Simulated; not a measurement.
**Run report: Ar⁺, atomic calculation**

System: Ar⁺ (Z = 18, 17 electrons) in the configuration [Ne] 3s2 3p5.
Method: scalar-relativistic Kohn-Sham, PBE, spin-unpolarised, spherical densities, point nucleus (the in-house radial solver).

## Input
```
Z 18
configuration [Ne] 3s2 3p5
relativity scalar-relativistic
functional pbe,pbe
spin unpolarised
nucleus point
c 137.035999084
```

Energies in input and log are in hartree, lengths in bohr.

## Log
```
1s      1   2.0000        -115.19254165
2s      1   2.0000         -11.42489075
2p      1   6.0000          -8.96013804
3s      1   2.0000          -1.34860540
3p      1   5.0000          -0.81286121
Etot -528.6397767415674
Ekin 531.4275074206626
Encl -1253.4561451267593
Eh 223.796861943206
Exc -30.408000978676654
err 2.051335328516264e-09
it 13
```

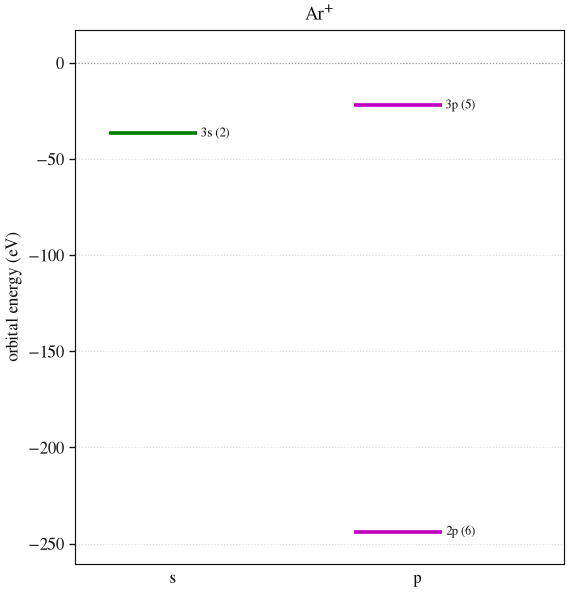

The outer levels are drawn by angular momentum (occupations in brackets). The highest occupied level is 3p at −22.1 eV. From the top down the occupied levels run 3p (−22.1 eV), 3s (−36.7 eV), 2p (−243.8 eV). The measured ionisation energy (NIST) is 27.6 eV; minus the highest level, 22.1 eV, lies 20 % below it, as is usual for a semilocal functional, whose potential decays too fast.

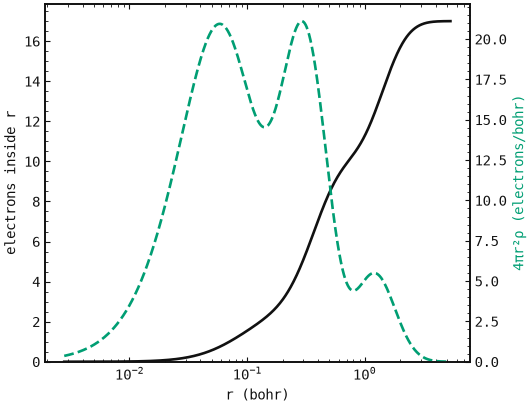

The number of electrons inside radius r (solid) and the radial density 4πr²ρ (dashed). The count levels off at 17 electrons. Half of them lie within 0.505 bohr, 90 % within 1.85 bohr and 99 % within 3.01 bohr. The radial density has minima at 0.141 and 0.800 bohr, where the count stands at 2.2 and 10.4; these part the shells that the density resolves.

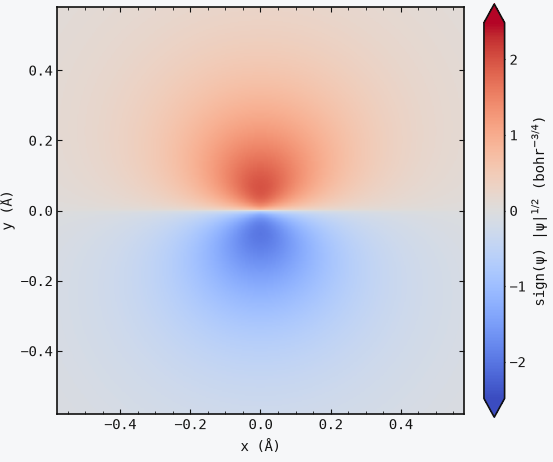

The 2p(y) orbital. In the xy plane through the nucleus, the colour gives the signed square root of ψ. (1 bohr = 0.529 Å.) The radial function comes from the spherical calculation and is multiplied by a real spherical harmonic; the overall sign is chosen so that the largest lobe of P(r) is positive; at the scalar-relativistic level it is the large component. It has the nodal plane xz and no radial node. The maximum of P² lies at 0.281 bohr, ⟨r⟩ = 0.376 bohr, 90 % of the charge lies within 0.624 bohr, and the eigenvalue is −243.8 eV, with 6 electrons in the shell.

## Results in brief

| quantity | value |
| --- | --- |
| outcome | converged |
| total energy | −528.639777 hartree |
| kinetic energy | 531.427507 hartree |
| electron–nucleus energy | −1253.4561 hartree |
| Hartree energy | 223.796862 hartree |
| exchange–correlation energy | −30.408001 hartree |
| radius at density 0.001 e/bohr³ | 3.44 bohr |
| SCF iterations | 13 |
| hardware | 1 CPU thread, shared host |

Timing: the run behind this took 0.08 s of wall time on one thread (processor not recorded).
